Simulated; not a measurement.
# KEuCu₂Te₄: which moments are parallel?

KEuCu₂Te₄ in the tetragonal space group P4mm. Collinear spins, PBEsol+U. Red arrows stand for moments up, blue ones for moments down; the arrows' direction in space is only a way to draw them. Other atoms are drawn small. Thin lines mark a cell that repeats in the calculation.

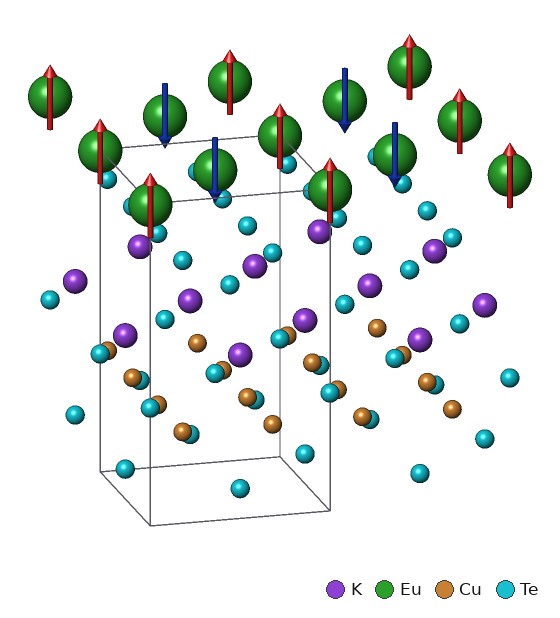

The Eu atoms carry 6.92 μB each, as the program attributes them to the atoms. Counted once each, as many moments point up as down, so the order is antiferromagnetic; the picture shows some atoms more than once. Seen from any one Eu atom, all four Eu at 4.44 Å are antiparallel; all four Eu at 6.28 Å are parallel. One run doesn't tell whether another order has a lower energy.

Cost of the run (SCF, PBEsol+U, spin-polarised, KEuCu2Te4, 16 atoms, k-mesh 3×6×4, cutoff 420 eV): 3.5 min of wall time on 4 threads of Arm Neoverse V1, shared host.
